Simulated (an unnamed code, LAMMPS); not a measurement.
**Relaxing amorphous 57ZrO2-43SiO2 (mol %) (84 atoms)**

Aim: bring amorphous 57ZrO2-43SiO2 (mol %) (84 atoms) to a nearby minimum of the energy and see what moves.

Calculated with the unnamed code; Kohn-Sham DFT, PBE, PAW (set soft_2), plane waves.

## (1) Set-up

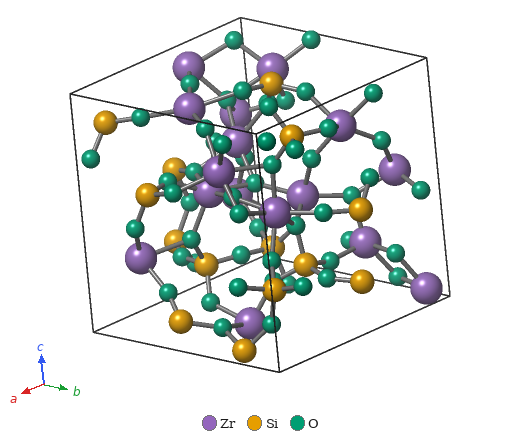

Start, viewed slightly off an axis; zirconium purple, silicon orange, oxygen teal. Bonds to atoms that aren't drawn are left out. Some periodic images of atoms are drawn too.

The cell holds 84 atoms: 16 Zr, 12 Si and 56 O. Its edges and angles: a = 10.549 Å, b = 10.549 Å, c = 10.549 Å, α = 90.0°, β = 90.0°, γ = 90.0°. 84 atoms (16 Zr, 12 Si, 56 O) placed at random at 3.81 g/cm³, melted at 5000 K for 10 ps at fixed volume with the Morse and Coulomb pair potential with partial charges (Pedone, Malavasi, Menziani, Cormack and Segre, J. Phys. Chem. B 110, 11780 (2006)). Quenched from 5000 K to 300 K at 50 K/ps and fixed volume, held 5 ps, then minimised at fixed cell.

Before any run, some limits are plain. The quench rate of 50 K/ps is orders of magnitude faster than experiment, which tends to freeze in extra defects. The starting topology of bonds comes from the classical model. Only the Γ point is sampled in the main run, in a cell whose shortest periodic width is 11 Å.

## (2) The classical run that made the cell

A classical potential supplies the starting structure, since it reaches far longer times than DFT.

This step: classical MD, Morse and Coulomb pair potential with partial charges (Pedone, Malavasi, Menziani, Cormack and Segre, J. Phys. Chem. B 110, 11780 (2006)) (LAMMPS 22 Jul 2025 - Update 4).

in.lmp reads:

```
# melt-quench of Zr16Si12O56
units metal
atom_style charge
boundary p p p
region box block 0 10.5486 0 10.5486 0 10.5486
create_box 3 box
mass 1 91.2240   # Zr
mass 2 28.0850   # Si
mass 3 15.9990   # O
create_atoms 1 random 16 40749 NULL overlap 1.5 maxtry 2000
create_atoms 2 random 12 40756 NULL overlap 1.5 maxtry 2000
create_atoms 3 random 56 40763 NULL overlap 1.5 maxtry 2000
pair_style hybrid/overlay pedone 5.5 coul/long 8.0
pair_coeff * * coul/long
pair_coeff 1 3 pedone 0.206237 2.479675 2.436997 1   # Zr-O
pair_coeff 2 3 pedone 0.340554 2.006700 2.100000 1   # Si-O
pair_coeff 3 3 pedone 0.042395 1.379316 3.618701 22   # O-O
set type 1 charge 2.4
set type 2 charge 2.4
set type 3 charge -1.2
kspace_style pppm 1.0e-4
neigh_modify delay 0 every 1 check yes
thermo_style custom step time temp pe press density
thermo_modify norm yes
timestep 0.002
thermo 100
min_style cg
minimize 1e-4 1e-4 200 2000
reset_timestep 0
velocity all create 5000 40750 mom yes dist gaussian
fix lim all nve/limit 0.05
fix lan all langevin 5000 5000 0.2 40751 zero yes
thermo 500
run 1000 post no
# [... 10 lines left out ...]
thermo 1250
fix md all nvt temp 300 300 0.2
run 2500 post no
unfix md
thermo 100
min_style cg
minimize 0 1e-3 2000 20000
write_dump all custom glass.dump id type xs ys zs modify sort id
```

Command:

```
$ lmp -in in.lmp -log none -nocite
```

Numbers of over 12 decimals in the logs are rounded to 6 here.

Log:

```text
LAMMPS (22 Jul 2025 - Update 4)
Created orthogonal box = (0 0 0) to (10.5486 10.5486 10.5486)
Created 16 atoms
Created 12 atoms
Created 56 atoms
PPPM initialization ...
  G vector (1/distance) = 0.38542791
  grid = 12 12 12
  estimated relative force accuracy = 5.7234898e-05
   Step          Time           Temp          PotEng         Press         Density
         0   0              0             -2.6844527      1087135.6      3.8091497
        66   0.132          0             -16.008012     -18182.861      3.8091497
66 steps with 84 atoms
Minimization stats:
  Stopping criterion = energy tolerance
  Energy initial, next-to-last, final =
      -2.6844526716046  -16.0064167216853  -16.0080118479811
  Force two-norm initial, final = 336.79319 2.2666723
  Iterations, force evaluations = 66 87
   Step          Time           Temp          PotEng         Press         Density
[... 12 lines left out ...]
[... 1 line left out ...]
5000 steps with 84 atoms
   Step          Time           Temp          PotEng         Press         Density
[... 12 lines left out ...]
47000 steps with 84 atoms
   Step          Time           Temp          PotEng         Press         Density
[... 2 lines left out ...]
     55000   110            307.20553     -16.229001     -30826.706      3.8091497
     55500   111            301.79873     -16.235108     -40022.528      3.8091497
2500 steps with 84 atoms
   Step          Time           Temp          PotEng         Press         Density
     55500   111            301.79873     -16.235108     -40022.528      3.8091497
     55516   111.032        301.79873     -16.266657     -36182.001      3.8091497
16 steps with 84 atoms
Minimization stats:
  Stopping criterion = linesearch alpha is zero
  Energy initial, next-to-last, final =
     -16.2351082066772  -16.2666569855907  -16.2666569855907
  Force two-norm initial, final = 11.339729 0.44687063
  Iterations, force evaluations = 16 65
```

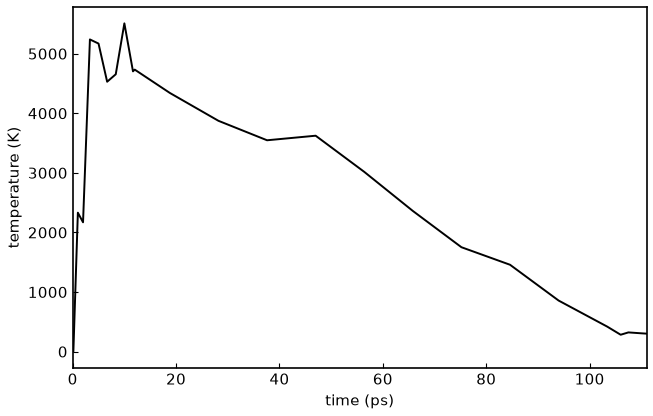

Temperature, plotted against time.

## (3) Single point at the start

The forces at the start show how far the geometry lies from a minimum of this functional.

input.yaml reads:

```yaml
crystal:
  lattice:
    - [10.5486, 0.0, 0.0]
    - [0.0, 10.5486, 0.0]
    - [0.0, 0.0, 10.5486]
  atoms:
    - { symbol: Zr, position: [0.02714, 0.79115, 0.50372] }
    - { symbol: Zr, position: [0.65149, 0.72367, 0.51256] }
    - { symbol: Zr, position: [0.29104, 0.77455, 0.76952] }
    - { symbol: Zr, position: [0.61666, 0.33787, 0.52328] }
    - { symbol: Zr, position: [0.87798, 0.18225, 0.3024] }
    - { symbol: Zr, position: [0.66135, 0.53706, 0.01925] }
    - { symbol: Zr, position: [0.80909, 0.58894, 0.71055] }
    - { symbol: Zr, position: [0.1489, 0.71034, 0.22444] }
    - { symbol: Zr, position: [0.09576, 0.96876, 0.05797] }
    - { symbol: Zr, position: [0.35759, 0.03902, 0.91166] }
    - { symbol: Zr, position: [0.13617, 0.2819, 0.87593] }
    - { symbol: Zr, position: [0.63891, 0.29485, 0.87208] }
    - { symbol: Zr, position: [0.19468, 0.07569, 0.33508] }
    - { symbol: Zr, position: [0.33352, 0.57197, 0.45555] }
    - { symbol: Zr, position: [0.12505, 0.04532, 0.64555] }
    - { symbol: Zr, position: [0.3609, 0.26648, 0.63917] }
    - { symbol: Si, position: [0.4948, 0.70791, 0.24114] }
    - { symbol: Si, position: [0.84094, 0.02488, 0.83249] }
    - { symbol: Si, position: [0.96488, 0.45206, 0.1096] }
    - { symbol: Si, position: [0.6019, 0.26804, 0.20063] }
    - { symbol: Si, position: [0.48131, 0.99635, 0.21355] }
    - { symbol: Si, position: [0.45733, 0.00302, 0.50909] }
    - { symbol: Si, position: [0.90183, 0.72328, 0.01314] }
    - { symbol: Si, position: [0.93334, 0.30659, 0.60568] }
    - { symbol: Si, position: [0.31527, 0.36219, 0.19797] }
    - { symbol: Si, position: [0.35126, 0.47743, 0.9148] }
    - { symbol: Si, position: [0.61225, 0.81579, 0.83368] }
    - { symbol: Si, position: [0.82468, 0.84548, 0.26347] }
    - { symbol: O, position: [0.78371, 0.27821, 0.60865] }
    - { symbol: O, position: [0.90849, 0.34323, 0.19446] }
    - { symbol: O, position: [0.78291, 0.16332, 0.85893] }
    - { symbol: O, position: [0.23063, 0.17231, 0.51625] }
    - { symbol: O, position: [0.49772, 0.15065, 0.53667] }
    - { symbol: O, position: [0.34594, 0.69923, 0.2071] }
    - { symbol: O, position: [0.28663, 0.38453, 0.79734] }
    - { symbol: O, position: [0.1864, 0.90702, 0.22355] }
    - { symbol: O, position: [0.94234, 0.45645, 0.64131] }
    - { symbol: O, position: [0.88388, 0.69546, 0.86734] }
    - { symbol: O, position: [0.49503, 0.17031, 0.90822] }
    - { symbol: O, position: [0.93774, 0.99245, 0.94675] }
    - { symbol: O, position: [0.46316, 0.87448, 0.83086] }
    - { symbol: O, position: [0.42236, 0.40306, 0.50835] }
    - { symbol: O, position: [0.39245, 0.00597, 0.09789] }
    - { symbol: O, position: [0.93428, 0.01511, 0.70832] }
    - { symbol: O, position: [0.82347, 0.81015, 0.11339] }
    - { symbol: O, position: [0.04071, 0.24209, 0.70618] }
    - { symbol: O, position: [0.13023, 0.83532, 0.66688] }
    - { symbol: O, position: [0.66567, 0.33306, 0.07442] }
    - { symbol: O, position: [0.73552, 0.7588, 0.34242] }
    - { symbol: O, position: [0.46851, 0.3331, 0.21047] }
    - { symbol: O, position: [0.29094, 0.40121, 0.04173] }
    - { symbol: O, position: [0.49926, 0.4597, 0.93054] }
    - { symbol: O, position: [0.40008, 0.01482, 0.35592] }
    - { symbol: O, position: [0.01905, 0.39391, 0.97936] }
    - { symbol: O, position: [0.85782, 0.72428, 0.57267] }
    - { symbol: O, position: [0.53263, 0.85549, 0.22102] }
    - { symbol: O, position: [0.04406, 0.76769, 0.05666] }
    - { symbol: O, position: [0.56929, 0.90565, 0.51595] }
    - { symbol: O, position: [0.34407, 0.95938, 0.60039] }
    - { symbol: O, position: [0.49205, 0.67343, 0.3977] }
    - { symbol: O, position: [0.5784, 0.11567, 0.20077] }
    - { symbol: O, position: [0.28574, 0.46954, 0.29679] }
    - { symbol: O, position: [0.06258, 0.54186, 0.177] }
    - { symbol: O, position: [0.81373, 0.99356, 0.2995] }
    - { symbol: O, position: [0.68572, 0.281, 0.33648] }
    - { symbol: O, position: [0.25329, 0.23372, 0.23926] }
    - { symbol: O, position: [0.21821, 0.9014, 0.90434] }
    - { symbol: O, position: [0.26384, 0.13893, 0.76199] }
    - { symbol: O, position: [0.64437, 0.72438, 0.71131] }
    - { symbol: O, position: [0.17132, 0.68201, 0.42297] }
    - { symbol: O, position: [0.54009, 0.32082, 0.70568] }
    - { symbol: O, position: [0.68224, 0.52677, 0.5536] }
    - { symbol: O, position: [0.96426, 0.25063, 0.46508] }
    - { symbol: O, position: [0.30622, 0.61668, 0.89099] }
    - { symbol: O, position: [0.08179, 0.97716, 0.46621] }
    - { symbol: O, position: [0.34854, 0.65483, 0.62941] }
    - { symbol: O, position: [0.96938, 0.78881, 0.3113] }
    - { symbol: O, position: [0.62385, 0.71674, 0.94584] }
    - { symbol: O, position: [0.1829, 0.13075, 0.98508] }
    - { symbol: O, position: [0.03088, 0.0925, 0.21256] }
    - { symbol: O, position: [0.57143, 0.59864, 0.17734] }
    - { symbol: O, position: [0.71663, 0.92777, 0.83195] }
    - { symbol: O, position: [0.737, 0.46645, 0.84791] }
    - { symbol: O, position: [0.85395, 0.56937, 0.06881] }
kpoints:
  mp_grid: { grid: [1, 1, 1] }
hamiltonian:
  xc: pbe
scf:
  occupations: { method: fermi_dirac, width: 0.025 }
output:
  forces: true
```

Command:

```
$ dft run input.yaml --threads 4 --pin off --max-ram 8192MiB --backend cpu --events-out ev --progress --plain --runs-dir out
```

Log:

```text
Engine: dft, x86_64-unknown-linux-gnu
Pseudopotentials: kind: paw
Pseudopotential: Zr, paw, valence charge 12, recommended cutoff 420 eV (normal), Zr.paw
Pseudopotential: Si, paw, valence charge 4, recommended cutoff 420 eV (normal), Si.paw
Pseudopotential: O, paw, valence charge 6, recommended cutoff 420 eV (normal), O.paw
[... 5 lines on functional and potentials left out ...]
Crystal: 84 atoms, lattice volume = 1173.774 Å³
Basis set: ecut = 420 eV, 22983 PW (Γ), exchange–correlation on 144×144×144 points (8 copies of the dense FFT grid, shifted against one another)
Bands: 372, of which v1, the nominal top of the filled ones, is band 288 counted from 1 (287 counted from 0)
Symmetry: 1 space group operations
Space group: P1 (ITA 1), of the structure as read, at distance tolerance 1.1e-4 Å
k-points: 1
[... 7 lines on functional and potentials left out ...]
Initial density: superposition of atomic densities (neutral atoms: chi_scale 0, normalization atom), corrected by the library's trained network
Initial wavefunctions: pseudopotential atomic-orbital guess
Functional: x = pbe(κ = 0.804, μ = 0.219515), c = pbe(β = 0.066725)
SCF iter   1: F=—  HF=-106456.495348 eV  |F-HF|=—  |Δ(HF+E_count)|=         —  Δρ=3.52e-3  dr2=1.33e-1  ethr=1.77e-3  ⟨swp⟩=6.0  Hψ=1427  notcnv=0  defer=57
preconditioner: auto → Resta (q_TF=auto, 2.423 Å⁻¹)  ε∞=3.7  [insulator: Δε(μ)=3.063 eV  Ē_g=15.491 eV  σ=0.025 eV  W_gap=1.00  n_scr=256 (ndim 8)  ℏωp=25.3 eV  f_vac=0.135  D(μ)=0.00/eV (n_scr^D=0)  ε∞_Penn≈3.7]
SCF iter   2: F=—  HF=-106456.478370 eV  |F-HF|=—  |Δ(HF+E_count)|=   1.70e-2  Δρ=1.84e-3  dr2=2.63e-2  ethr=2.31e-5  ⟨swp⟩=2.0  Hψ=721  notcnv=0  defer=79
SCF iter   3: F=—  HF=-106456.481435 eV  |F-HF|=—  |Δ(HF+E_count)|=   3.06e-3  Δρ=8.53e-4  dr2=8.07e-3  ethr=4.57e-6  ⟨swp⟩=2.0  Hψ=482  notcnv=0  defer=40
automatic band count: iteration 3 solves 333 bands in place of 372: the levels show a gap, and the empty bands left out lie too high to hold charge; the band table lists the bands solved (type scf.n_extra_bands for more)
SCF iter   4: F=—  HF=-106456.482242 eV  |F-HF|=—  |Δ(HF+E_count)|=   8.07e-4  Δρ=2.40e-4  dr2=7.67e-4  ethr=1.40e-6  ⟨swp⟩=2.0  Hψ=477  notcnv=0  defer=40
SCF iter   5: F=—  HF=-106456.482540 eV  |F-HF|=—  |Δ(HF+E_count)|=   2.98e-4  Δρ=1.53e-4  dr2=2.83e-4  ethr=1.33e-7  ⟨swp⟩=2.0  Hψ=476  notcnv=0  defer=40
SCF iter   6: F=—  HF=-106456.482595 eV  |F-HF|=—  |Δ(HF+E_count)|=   5.45e-5  Δρ=5.46e-5  dr2=3.92e-5  ethr=4.92e-8  ⟨swp⟩=2.0  Hψ=464  notcnv=0  defer=40
SCF iter   7: F=—  HF=-106456.484704 eV  |F-HF|=—  |Δ(HF+E_count)|=   2.11e-3  Δρ=2.74e-5  dr2=9.34e-6  ethr=6.80e-9  ⟨swp⟩=2.0  Hψ=610  notcnv=0  defer=40
SCF iter   8: F=—  HF=-106456.484709 eV  |F-HF|=—  |Δ(HF+E_count)|=   4.78e-6  Δρ=1.40e-5  dr2=2.44e-6  ethr=1.62e-9  ⟨swp⟩=2.0  Hψ=479  notcnv=0  defer=40
SCF iter   9: F=—  HF=-106456.484710 eV  |F-HF|=—  |Δ(HF+E_count)|=   1.01e-6  Δρ=4.32e-6  dr2=2.64e-7  ethr=4.23e-10  ⟨swp⟩=2.0  Hψ=472  notcnv=0  defer=40
SCF iter  10: F=-106456.484710 eV  HF=-106456.484710 eV  |F-HF|=2.87e-8  |Δ(HF+E_count)|=   2.51e-7  Δρ=2.92e-6  dr2=9.69e-8  ethr=1.74e-11  ⟨swp⟩=4.0  Hψ=1081  notcnv=0
SCF 1 converged in 10 iterations: F = -106456.484710 eV  dr2 = 9.69e-8
  greatest PAW one-centre occupation: 0.995 electrons in one spin orbital (limit 2), on the Zr atom at site 10 (counted from 0), in its partial waves of l = 0
SCF converged after 10 iterations
Free energy (F): -106456.484710 eV
Harris-Foulkes:  -106456.484710 eV  (|F-HF|=2.87e-8)
Internal energy: -106456.484710 eV  (E = F + TS)
E sigma→0 (E₀):  -106456.484710 eV
Fermi energy:    7.212713 eV
--- Per-component energies (eV) ---
  E_band       = -3738.742506
  E_kinetic    = 15744.754574
  E_local      = -42639.285498  (includes V_loc(G=0)·N_el)
  E_nonlocal   = 4188.522514
  E_hartree    = 15602.485594
  E_xc         = -7412.001814
  E_vxc        = -8927.103671  (∫ρ·V_xc dr)
  E_paw        = -62269.790955  (= ΣΔE_a)
  E_vpaw       = -3310.733389  (= ΣTr[D̂ρ^β])
  E_aug_tail   = 0.140489  (compensation charges beyond the density's cutoff)
  E_ewald      = -29671.309615
  E_smearing   = -0.000000  (= −TS)
  E_closure    = 0.000000  (closes the sum)
  Σ components = -106456.484710   (vs F -106456.484710, Δ=0.00e0)
--- Forces (eV/Å), atoms counted from 1 ---
  atom   1  Zr     0.09795283    -0.13616674     0.06600553
  atom   2  Zr    -0.05787138     1.55365332    -1.21206818
  atom   3  Zr     0.85463000    -1.06616784    -0.98656156
  atom   4  Zr     1.56270507     0.40097585     1.11356699
  atom   5  Zr     1.47717243     0.14147986     0.21298129
  atom   6  Zr    -1.44983333     2.58640520     0.43912915
  atom   7  Zr     1.19580469    -1.05631924     0.78787401
  atom   8  Zr     0.58969680    -0.99336159    -0.21532905
  atom   9  Zr    -1.48072661     0.69555410    -1.13589109
  atom  10  Zr     2.01404284     0.98161660     0.96420001
  atom  11  Zr    -0.53914273     0.02022821     1.13121868
  atom  12  Zr     0.01482337    -3.19117961    -0.97597456
  atom  13  Zr     0.26811928     0.95863563    -0.43133811
  atom  14  Zr     0.85867235     0.68928661     0.10916343
[...]
atom  83  O     -0.09290409     0.15342760    -0.12119058
  atom  84  O      0.42693955    -0.15347255     0.19492476
  max |Σ_I F_I| component: 1.06e-4 eV/Å
```

Elapsed: 6.1 s, on 4 threads of Intel Xeon Platinum 8559C (Emerald Rapids), shared host; peak memory 1.6 GiB.

In the SCF lines HF is the Harris–Foulkes energy and dr2 the Hartree energy of the density residual, in eV; the loop may stop once dr2 is under the threshold and the program's other checks hold. Hψ counts applications of the Hamiltonian.

The run gave:

* free energy: -106456.4847 eV
* free energy per atom: -1267.3391 eV/atom
* SCF cycles: 10
* r.m.s. force component: 0.9169 eV/Å
* longest force: 3.337 eV/Å
* Fermi energy: 7.213 eV

The r.m.s. force component of 0.92 eV/Å sets the starting point.

Neighbours are counted within 2.82 Å (O-Zr), 2.12 Å (O-Si).

Length of the force by element and coordination:

```tsv
element	coordination	atoms	mean length of the force (eV/Å)	spread	least	most
O	all	56	1.28	0.850	0.216	3.19
O	2	27	1.90	0.756	0.244	3.19
O	3	28	0.702	0.409	0.216	1.74
O	4	1	0.535	0	0.535	0.535
Si	all	12	1.39	0.567	0.665	2.22
Zr	all	16	1.64	0.799	0.180	3.34
Zr	5	3	0.929	0.553	0.180	1.50
Zr	6	12	1.90	0.695	1.08	3.34
Zr	7	1	0.563	0	0.563	0.563
```

[end of part 1 of 4]

[Logs are printed without paths, hosts, clocks, repeated set-up lines and the standing remarks that a program may print on its own settings, such as how far it seeks lower states.]

[Hosts, paths, dates, database ids (printed as entryN), source tags and the programs' standing remarks are cut or masked in the printed files.]
